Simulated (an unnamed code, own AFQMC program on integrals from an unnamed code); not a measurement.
**C₂H₈OSi+ (doublet): AFQMC on the coupled-cluster ladder as a vertical ion, def2-TZVP**

How near does AFQMC come to the top of the ladder for C₂H₈OSi+ (doublet)?

The runs use the unnamed code, Gaussian basis, and an in-house AFQMC program on its integrals; all values are calculated; def2-TZVP, frozen cores.

To be run: PBE (unrestricted); r2SCAN (unrestricted); CCSD(T) on UHF; PBE0 (unrestricted); B3LYP (unrestricted); wB97M-V (unrestricted); B2PLYP (unrestricted); Phaseless AFQMC, CISD trial on UHF.

### 1 What is computed

The geometry is that of the parent species, a PBE0/def2-SVP stationary point (not a proven minimum); the ion is not relaxed.

12 atoms, charge 1, spin multiplicity 2.

Atoms are counted from 1 here; the program's logs count them from 0.

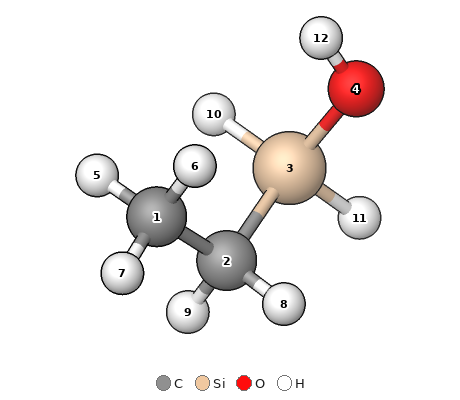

The structure; carbon grey, silicon light orange, oxygen red, hydrogen white; atoms are numbered from 1 in the order of the file.

### 2 PBE (unrestricted)

in.yaml reads:

```yaml
crystal:
  periodic: [false, false, false]
  atoms:
    - {symbol: C, position_ang: [-1.471456, -0.319570, -0.129825]}
    - {symbol: C, position_ang: [-0.194448, -0.598708, 0.659416]}
    - {symbol: Si, position_ang: [1.361394, 0.139662, -0.092937]}
    - {symbol: O, position_ang: [1.269247, 1.803934, -0.226402]}
    - {symbol: H, position_ang: [-1.418653, -0.734514, -1.149788]}
    - {symbol: H, position_ang: [-1.654602, 0.763134, -0.224756]}
    - {symbol: H, position_ang: [-2.359783, -0.755790, 0.353391]}
    - {symbol: H, position_ang: [-0.284567, -0.211755, 1.689676]}
    - {symbol: H, position_ang: [-0.028358, -1.686704, 0.760765]}
    - {symbol: H, position_ang: [1.588218, -0.473570, -1.445012]}
    - {symbol: H, position_ang: [2.534455, -0.132669, 0.784997]}
    - {symbol: H, position_ang: [0.735453, 2.151450, -0.945623]}
basis:
  gaussian: {orbitals: def2-TZVP}
total_charge: 1
magnetization: {spin_polarized: true, initial_magnetization: 1}
hamiltonian: {xc: {name: PBE}}
output: {orbitals: {seedname: orbitals}}
```

Started as:

```sh
$ dft run in.yaml --threads 1 --pin off --events-out ev --progress --plain --max-ram 8192MiB --backend cpu
```

What it wrote:

```text
Functional definition: PBE
  name "PBE"
  cite "Perdew, Burke & Ernzerhof, Phys. Rev. Lett. 77, 3865 (1996) doi:10.1103/PhysRevLett.77.3865"
  parent pbe
  parameter kappa = 0.804
  parameter beta = 0.06672455060314922
  exchange = pbe_x(kappa = kappa, mu = beta*pi^2/3)
  correlation = pbe_c(beta = beta)
1115 factors; their error is unknown
mean field evaluation 1: about -12081.9942 eV, gradient 8.6e1 eV
mean field evaluation 2: about -11887.5403 eV, gradient 1.9e2 eV
mean field evaluation 4: about -12101.4956 eV, gradient 4.9e1 eV
mean field evaluation 8: about -12113.2225 eV, gradient 1.3e0 eV
mean field evaluation 16: about -12113.2049 eV, gradient 5.3e-3 eV
mean field evaluation 32: about -12111.0234 eV, gradient 9.4e0 eV
mean field -12113.20488742 eV, -445.1520689874 hartree, gradient 1.2e-5 eV, S^2 0.752402; 5 other end points of the search recorded, 0 dependent functions left out
reference -12113.20492993 eV, -445.1520705499 hartree; 21, 20 occupied and 157, 158 virtual orbitals, 1115 factors
Total energy: -12113.20492993 eV, -445.1520705499 hartree
```

It took 12 s on 1 thread of AMD EPYC 7R13 (Zen 3), shared host; peak memory 4.6 GiB.

From the report: ⟨S²⟩ of the determinant 0.752 (pure doublet: 0.75).

### 3 r2SCAN (unrestricted)

Edit in.yaml of step 2 so:

```diff
@@ -19,3 +19,2 @@
 magnetization: {spin_polarized: true, initial_magnetization: 1}
-hamiltonian: {xc: {name: PBE}}
-output: {orbitals: {seedname: orbitals}}
+hamiltonian: {xc: {name: r2SCAN}}
```

Launched as before.

What it wrote:

```text
Functional definition: r2SCAN
  name "r2SCAN"
  cite "Furness, Kaplan, Ning, Perdew & Sun, J. Phys. Chem. Lett. 11, 8208 (2020) doi:10.1021/acs.jpclett.0c02405"
  cite "Furness, Kaplan, Ning, Perdew & Sun, J. Phys. Chem. Lett. 11, 9248 (2020) doi:10.1021/acs.jpclett.0c03077"
  parent r2scan
  parameter k0 = 0.174
  parameter k1 = 0.065
  parameter a1 = 4.9479
  exchange = r2scan_x(k0 = k0, k1 = k1, a1 = a1)
  correlation = r2scan_c
1115 factors; their error is unknown
mean field evaluation 1: about -12092.8799 eV, gradient 7.9e1 eV
mean field evaluation 2: about -11956.4572 eV, gradient 1.7e2 eV
mean field evaluation 4: about -12108.9866 eV, gradient 4.6e1 eV
mean field evaluation 8: about -12119.5137 eV, gradient 8.7e-1 eV
mean field evaluation 16: about -12119.4898 eV, gradient 3.9e-3 eV
mean field evaluation 32: about -12119.2762 eV, gradient 1.6e0 eV
mean field -12119.48975826 eV, -445.3830337310 hartree, gradient 4.3e-5 eV, S^2 0.755803; 5 other end points of the search recorded, 0 dependent functions left out
reference -12119.48977270 eV, -445.3830342615 hartree; 21, 20 occupied and 157, 158 virtual orbitals, 1115 factors
Total energy: -12119.48977270 eV, -445.3830342615 hartree
```

Run time: 23 s. Hardware: 1 thread of AMD EPYC 7R13 (Zen 3), shared host; peak memory 4.6 GiB.

From the report: ⟨S²⟩ of the determinant 0.756 (pure doublet: 0.75).

### 4 CCSD(T) on UHF

Edit in.yaml of step 3 so:

```diff
@@ -19,2 +19,2 @@
 magnetization: {spin_polarized: true, initial_magnetization: 1}
-hamiltonian: {xc: {name: r2SCAN}}
+correlation: {method: ccsd_t, electrons: outside_noble_gas, hamiltonian_folder: ham}
```

Started as:

```sh
$ dft run in.yaml --threads 1 --pin off --events-out ev --progress --plain --max-ram 24576MiB --backend cuda --devices 0, --max-vram 18GiB
```

What it wrote:

```text
Functional definition: HF
  name "HF"
  cite "Fock, Z. Phys. 61, 126 (1930) doi:10.1007/BF01340294"
  parent pbe
  exchange = exact_x
  correlation = 0
1213 factors; integrals over basis functions are off by at most 1.2e-3 eV
mean field evaluation 1: about -12070.0821 eV, gradient 4.5e1 eV
mean field evaluation 2: about -12070.0907 eV, gradient 4.5e1 eV
mean field evaluation 4: about -12078.9421 eV, gradient 4.7e0 eV
mean field evaluation 8: about -12079.3438 eV, gradient 1.0e0 eV
mean field evaluation 16: about -12080.5130 eV, gradient 1.2e0 eV
mean field evaluation 32: about -12079.1221 eV, gradient 1.1e0 eV
mean field evaluation 64: about -12079.5077 eV, gradient 7.8e0 eV
mean field evaluation 96: about -12080.2298 eV, gradient 1.6e-2 eV
mean field evaluation 128: about -12079.0925 eV, gradient 1.1e-3 eV
mean field evaluation 160: about -12078.0129 eV, gradient 2.9e0 eV
mean field evaluation 192: about -12077.4921 eV, gradient 2.3e0 eV
mean field evaluation 224: about -12078.3505 eV, gradient 4.4e0 eV
mean field evaluation 256: about -12080.1252 eV, gradient 1.5e0 eV
mean field -12080.53303578 eV, -443.9514005854 hartree, gradient 8.9e-6 eV, S^2 0.765271; 9 other end points of the search recorded, 0 dependent functions left out
determinant -12080.53303578 eV, -443.9514005854 hartree, with singles and doubles -12100.44300932 eV, -444.6830786176 hartree
determinant -12080.22981365 eV, -443.9402573779 hartree, with singles and doubles -12100.21446612 eV, -444.6746798099 hartree
determinant -12080.21538444 eV, -443.9397271141 hartree, with singles and doubles -12100.34428641 eV, -444.6794506178 hartree
determinant -12079.09250099 eV, -443.8984619083 hartree, with singles and doubles -12099.05821370 eV, -444.6321883171 hartree
determinant -12078.21570711 eV, -443.8662403275 hartree, with singles and doubles -12098.17132545 eV, -444.5995957753 hartree
determinant -12077.48771724 eV, -443.8394871933 hartree, with singles and doubles -12097.79144449 eV, -444.5856354074 hartree
determinant -12080.53303578 eV, -443.9514005854 hartree, with singles and doubles -12100.30193855 eV, -444.6778943624 hartree
determinant -12080.22981365 eV, -443.9402573779 hartree, with singles and doubles -12100.11763591 eV, -444.6711213655 hartree
determinant -12080.21538444 eV, -443.9397271141 hartree, with singles and doubles -12100.21244881 eV, -444.6746056750 hartree
determinant -12080.53303578 eV, -443.9514005854 hartree, with singles and doubles -12100.31830700 eV, -444.6784958919 hartree
determinant -12080.22981365 eV, -443.9402573779 hartree, with singles and doubles -12100.22663963 eV, -444.6751271781 hartree
determinant -12080.21538444 eV, -443.9397271141 hartree, with singles and doubles -12100.26969482 eV, -444.6767094273 hartree
8 core orbitals not correlated: weight in the atoms' cores, before any rotation towards them, 1.000 or more for the frozen orbitals, at most 0.000 for the correlated occupied ones
reference -12080.53303578 eV, -443.9514005854 hartree; 13, 12 occupied and 157, 158 virtual orbitals, 1213 factors
second order -18.36037406 eV of doubles, -0.00000000 eV of singles
cycle   1  -19.78526773 eV  change    3.5e-6 eV  update   5.5e-6
perturbative correction -0.75495295 eV, -0.0277440091 hartree
Total energy: -12101.07325645 eV, -444.7062397726 hartree
```

Wall time 44 s (1 × NVIDIA H100 80GB HBM3 with 1 thread of AMD EPYC 7R13 (Zen 3), shared host); peak host memory 4.6 GiB.

From the report: ⟨S²⟩ of the determinant 0.765 (pure doublet: 0.75); correlation -20.5402 eV; T1 0.031; largest double amplitude 0.02.

This run also writes the integrals to the folder ham.

### 5 PBE0 (unrestricted)

Edit in.yaml of step 4 so:

```diff
@@ -19,2 +19,3 @@
 magnetization: {spin_polarized: true, initial_magnetization: 1}
-correlation: {method: ccsd_t, electrons: outside_noble_gas, hamiltonian_folder: ham}
+hamiltonian: {xc: {name: PBE0}}
+output: {orbitals: {seedname: orbitals}}
```

Started as:

```sh
$ dft run in.yaml --threads 1 --pin off --events-out ev --progress --plain --max-ram 8192MiB --backend cpu
```

What it wrote:

```text
Functional definition: PBE0
  name "PBE0"
  cite "Adamo & Barone, J. Chem. Phys. 110, 6158 (1999) doi:10.1063/1.478522"
  cite "Perdew, Burke & Ernzerhof, Phys. Rev. Lett. 77, 3865 (1996) doi:10.1103/PhysRevLett.77.3865"
  parent pbe
  parameter a = 0.25
  parameter kappa = 0.804
  parameter beta = 0.06672455060314922
  exchange = (1 - a)*pbe_x(kappa = kappa, mu = beta*pi^2/3) + a*exact_x
  correlation = pbe_c(beta = beta)
1131 factors; their error is unknown
mean field evaluation 1: about -12091.9148 eV, gradient 7.2e1 eV
mean field evaluation 2: about -12037.1796 eV, gradient 1.3e2 eV
mean field evaluation 4: about -12111.2408 eV, gradient 2.5e1 eV
mean field evaluation 8: about -12114.1065 eV, gradient 3.6e-1 eV
mean field evaluation 16: about -12114.1348 eV, gradient 2.9e-3 eV
mean field -12114.13478606 eV, -445.1862421321 hartree, gradient 6.5e-5 eV, S^2 0.756987; 2 other end points of the search recorded, 0 dependent functions left out
reference -12114.13481817 eV, -445.1862433124 hartree; 21, 20 occupied and 157, 158 virtual orbitals, 1131 factors
Total energy: -12114.13481817 eV, -445.1862433124 hartree
```

Run time: 11 s. Hardware: 1 thread of AMD EPYC 7R13 (Zen 3), shared host; peak memory 4.6 GiB.

From the report: ⟨S²⟩ of the determinant 0.757 (pure doublet: 0.75).

### 6 B3LYP (unrestricted)

Edit in.yaml of step 5 so:

```diff
@@ -19,3 +19,2 @@
 magnetization: {spin_polarized: true, initial_magnetization: 1}
-hamiltonian: {xc: {name: PBE0}}
-output: {orbitals: {seedname: orbitals}}
+hamiltonian: {xc: {name: B3LYP}}
```

Same command.

What it wrote:

```text
Functional definition: B3LYP
  name "B3LYP"
  cite "Stephens, Devlin, Chabalowski & Frisch, J. Phys. Chem. 98, 11623 (1994) doi:10.1021/j100096a001"
  cite "Becke, Phys. Rev. A 38, 3098 (1988) doi:10.1103/PhysRevA.38.3098"
  cite "Lee, Yang & Parr, Phys. Rev. B 37, 785 (1988) doi:10.1103/PhysRevB.37.785"
  cite "Vosko, Wilk & Nusair, Can. J. Phys. 58, 1200 (1980) doi:10.1139/p80-159"
  parameter a0 = 0.2
  parameter ax = 0.72
  parameter ac = 0.81
  exchange = (1 - a0 - ax)*slater_x + ax*b88_x + a0*exact_x
  correlation = (1 - ac)*vwn_rpa_c + ac*lyp_c
1124 factors; their error is unknown
mean field evaluation 1: about -12097.6515 eV, gradient 7.8e1 eV
mean field evaluation 2: about -12009.3038 eV, gradient 1.5e2 eV
mean field evaluation 4: about -12116.5065 eV, gradient 3.8e1 eV
mean field evaluation 8: about -12123.2604 eV, gradient 2.4e-1 eV
mean field evaluation 16: about -12123.2763 eV, gradient 2.4e-3 eV
mean field -12123.27629163 eV, -445.5221862655 hartree, gradient 3.1e-5 eV, S^2 0.755619; 2 other end points of the search recorded, 0 dependent functions left out
reference -12123.27655977 eV, -445.5221961195 hartree; 21, 20 occupied and 157, 158 virtual orbitals, 1124 factors
Total energy: -12123.27655977 eV, -445.5221961195 hartree
```

Run time: 11 s. Hardware: 1 thread of AMD EPYC 7R13 (Zen 3), shared host; peak memory 4.6 GiB.

From the report: ⟨S²⟩ of the determinant 0.756 (pure doublet: 0.75).

### 7 wB97M-V (unrestricted)

Edit in.yaml of step 6 so:

```diff
@@ -19,2 +19,3 @@
 magnetization: {spin_polarized: true, initial_magnetization: 1}
-hamiltonian: {xc: {name: B3LYP}}
+hamiltonian: {xc: {name: wB97M-V}}
+output: {orbitals: {seedname: orbitals}}
```

Launched as before.

What it wrote:

```text
Functional definition: wB97M-V
  name "wB97M-V"
  cite "Mardirossian & Head-Gordon, J. Chem. Phys. 144, 214110 (2016) doi:10.1063/1.4952647"
  cite "Becke, J. Chem. Phys. 107, 8554 (1997) doi:10.1063/1.475007"
  cite "Vydrov & Van Voorhis, J. Chem. Phys. 133, 244103 (2010) doi:10.1063/1.3521275"
  # Of w^i u^j: cxij and so on, Table III.
  parameter omega = 0.3/bohr
  parameter cx = 0.15
  parameter cx01 = 1.007
  parameter cx10 = 0.259
  parameter css00 = 0.443
  parameter css04 = -1.437
  parameter css10 = -4.535
  parameter css20 = -3.390
  parameter css43 = 4.278
  parameter cos00 = 1.000
  parameter cos10 = 1.358
  parameter cos20 = 2.924
  parameter cos21 = -8.812
  parameter cos60 = -1.390
  parameter cos61 = 9.142
  parameter b = 6.0
  parameter c = 0.01
  gx(w, u) = 1 - cx + cx01*u + cx10*w
  gss(w, u) = css00 + css04*u^4 + css10*w + css20*w^2 + css43*w^4*u^3
  gos(w, u) = cos00 + cos10*w + (cos20 + cos21*u)*w^2 + (cos60 + cos61*u)*w^6
  exchange = spin_sum(e_x_unif_sr(omega)*gx(b97_w, b97_u_x)) + cx*exact_x_sr(omega) + exact_x_lr(omega)
  correlation = spin_sum(e_c_pw_mod_same_spin*gss(b97_w, b97_u_same))
      + integral(e_c_pw_mod_opposite_spin*gos(b97_w_opposite, b97_u_opposite)) + vv10(b, c)
1115 factors; their error is unknown
325 factors; integrals over basis functions are off by at most 1.1e-5 eV
mean field evaluation 1: about -12103.2050 eV, gradient 6.2e1 eV
mean field evaluation 2: about -12091.5099 eV, gradient 8.1e1 eV
mean field evaluation 4: about -12118.5678 eV, gradient 4.4e0 eV
mean field evaluation 8: about -12119.1675 eV, gradient 1.1e0 eV
mean field evaluation 16: about -12119.4203 eV, gradient 4.1e-2 eV
mean field evaluation 32: about -12119.4203 eV, gradient 6.3e-5 eV
mean field -12119.42029566 eV, -445.3804810273 hartree, gradient 6.3e-5 eV, S^2 0.756322; 2 other end points of the search recorded, 0 dependent functions left out
reference -12119.42034560 eV, -445.3804828626 hartree; 21, 20 occupied and 157, 158 virtual orbitals, 1115 factors
Total energy: -12119.42034560 eV, -445.3804828626 hartree
```

It took 38 s on 1 thread of AMD EPYC 7R13 (Zen 3), shared host; peak memory 4.6 GiB.

From the report: ⟨S²⟩ of the determinant 0.756 (pure doublet: 0.75).

### 8 B2PLYP (unrestricted)

Edit in.yaml of step 7 so:

```diff
@@ -19,3 +19,3 @@
 magnetization: {spin_polarized: true, initial_magnetization: 1}
-hamiltonian: {xc: {name: wB97M-V}}
-output: {orbitals: {seedname: orbitals}}
+hamiltonian: {xc: {name: B2PLYP}}
+correlation: {electrons: outside_noble_gas}
```

The command is unchanged.

What it wrote:

```text
Functional definition: B2PLYP
  name "B2PLYP"
  cite "Grimme, J. Chem. Phys. 124, 034108 (2006) doi:10.1063/1.2148954"
  cite "Becke, Phys. Rev. A 38, 3098 (1988) doi:10.1103/PhysRevA.38.3098"
  cite "Lee, Yang & Parr, Phys. Rev. B 37, 785 (1988) doi:10.1103/PhysRevB.37.785"
  parameter a = 0.53
  parameter c = 0.27
  exchange = (1 - a)*b88_x + a*exact_x
  correlation = (1 - c)*lyp_c + c*(mp2_os + mp2_ss)
1213 factors; integrals over basis functions are off by at most 1.2e-3 eV
mean field evaluation 1: about -12092.3883 eV, gradient 6.2e1 eV
mean field evaluation 2: about -12092.4979 eV, gradient 6.2e1 eV
mean field evaluation 4: about -12107.2740 eV, gradient 1.9e1 eV
mean field evaluation 8: about -12109.1521 eV, gradient 8.2e-1 eV
mean field evaluation 16: about -12109.1896 eV, gradient 3.5e-2 eV
mean field evaluation 32: about -12109.1897 eV, gradient 1.7e-5 eV
mean field -12109.18965851 eV, -445.0045120467 hartree, gradient 6.8e-6 eV, S^2 0.762750; 4 other end points of the search recorded, 0 dependent functions left out
8 core orbitals not correlated: weight in the atoms' cores, before any rotation towards them, 1.000 or more for the frozen orbitals, at most 0.000 for the correlated occupied ones
reference -12109.18982888 eV, -445.0045183077 hartree; 13, 12 occupied and 157, 158 virtual orbitals, 1213 factors
second order -22.77951354 eV of doubles, -0.00000000 eV of singles
Total energy: -12115.34029754 eV, -445.2305438618 hartree
```

Wall time 26 s (1 thread of AMD EPYC 7R13 (Zen 3), shared host); peak memory 5.5 GiB.

From the report: ⟨S²⟩ of the determinant 0.763 (pure doublet: 0.75).

### 9 Phaseless AFQMC, CISD trial on UHF

It reads the integrals that the CCSD(T) run on this determinant wrote.

Started as:

```sh
$ afqmc ham --method phaseless --trial cisd --walkers 300 --populations 10 --least-time 60 --time-step 0.005 --steps-per-block 50 --equilibration-blocks 28 --max-blocks 4000 --target-error 0.0003 --factor-cut 1e-05 --start spin_pure --seed 2582 --release-times 0.21,0.42,0.63,0.9 --release-step 0.03 --release-every 5 --taylor-order 6
```

What it wrote:

```text
orbitals 170  electrons 13 12  factors 1211 of 1213
reference energy -443.95140059 Eh
CCSD correlation -0.72709525 Eh in 22 cycles, weight of the determinant in the CISD state 0.7624
energy of the start -444.677162 Eh
 block  time / (1/Eh)  mean weight  energy / Eh
     1     0.250  0.9999  -444.655912
     2     0.500  0.9976  -444.676379
     3     0.750  1.0010  -444.692502
     4     1.000  1.0008  -444.687818
     5     1.250  1.0007  -444.693542
     6     1.500  0.9993  -444.702699
     7     1.750  1.0005  -444.712001
     8     2.000  0.9995  -444.703652
     9     2.250  1.0013  -444.699929
    10     2.500  0.9979  -444.699304
    13     3.250  0.9982  -444.702382
    19     4.750  1.0021  -444.703725
    25     6.250  0.9975  -444.712186
    31     7.750  1.0005  -444.710719
    37     9.250  1.0023  -444.717340
    43    10.750  0.9997  -444.707450
    49    12.250  0.9994  -444.697596
    55    13.750  0.9974  -444.715451
    61    15.250  0.9987  -444.717142
    67    16.750  1.0001  -444.713116
    73    18.250  0.9983  -444.705670
    79    19.750  0.9978  -444.713688
    85    21.250  1.0008  -444.715681
    91    22.750  0.9962  -444.706780
    97    24.250  0.9999  -444.706302
   103    25.750  1.0010  -444.704131
   109    27.250  0.9995  -444.721676
   115    28.750  1.0034  -444.712056
   121    30.250  0.9999  -444.694587
   127    31.750  1.0006  -444.709845
   133    33.250  0.9985  -444.696215
   139    34.750  1.0023  -444.727810
   145    36.250  1.0027  -444.707694
   151    37.750  1.0026  -444.715297
   157    39.250  1.0004  -444.712025
   163    40.750  0.9991  -444.699115
   169    42.250  1.0007  -444.710229
   175    43.750  1.0007  -444.701159
   181    45.250  1.0039  -444.709496
   187    46.750  0.9998  -444.711957
   193    48.250  1.0026  -444.696111
   199    49.750  0.9980  -444.698372
   205    51.250  1.0001  -444.707384
   211    52.750  1.0007  -444.717286
   217    54.250  1.0000  -444.715203
   223    55.750  0.9991  -444.705387
   229    57.250  0.9954  -444.709039
   235    58.750  1.0018  -444.709836
   241    60.250  1.0010  -444.692702
error from the spread of 10 populations
released: time / (1/Eh)  energy / Eh  error  mean overlap
  0.21  -444.708334  0.001061  0.9893
  0.42  -444.709862  0.000918  0.9875
  0.63  -444.710396  0.000979  0.9767
  0.90  -444.710059  0.001909  0.9660
energy -444.707953 +/- 0.000828 Eh
```

Energy -12101.1199 ± 0.0225 eV. Caveats: constraint bias not in the error; error above the target.

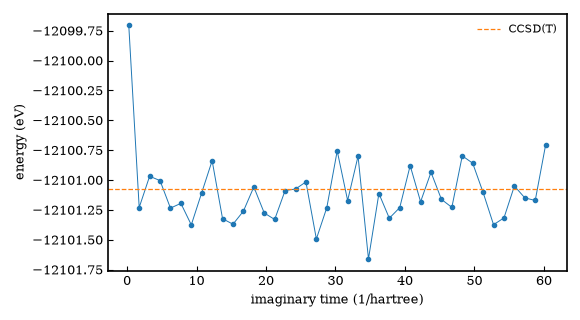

Block energies along the walk.

### 10 All levels side by side

On the UHF determinant, counted from CCSD(T) (a yardstick, not exact):

```tsv
level	energy (eV)	from CCSD(T) (meV)	statistical error (meV)
HF	-12080.5330	+20540.2	
MP2	-12098.8934	+2179.8	
CCSD	-12100.3183	+755.0	
CCSD(T)	-12101.0733	0.0	
Phaseless AFQMC, CISD trial, step 0.005, 300 walkers	-12101.1199	-46.6	22.5
```

The functionals' totals stand on their own zeros and serve differences with other points: PBE -12113.205 eV; r2SCAN -12119.490 eV; PBE0 -12114.135 eV; B3LYP -12123.277 eV; wB97M-V -12119.420 eV; B2PLYP -12115.340 eV.

### 11 Results

| quantity | value |
| --- | --- |
| Phaseless AFQMC, CISD trial on UHF from CCSD(T) | -46.6 ± 22.5 meV |

On UHF the phaseless walk with the CISD trial lies -46.6 meV from CCSD(T), within three error bars. Error bars are statistical and leave out the constraint, the time step and what remains of the start.
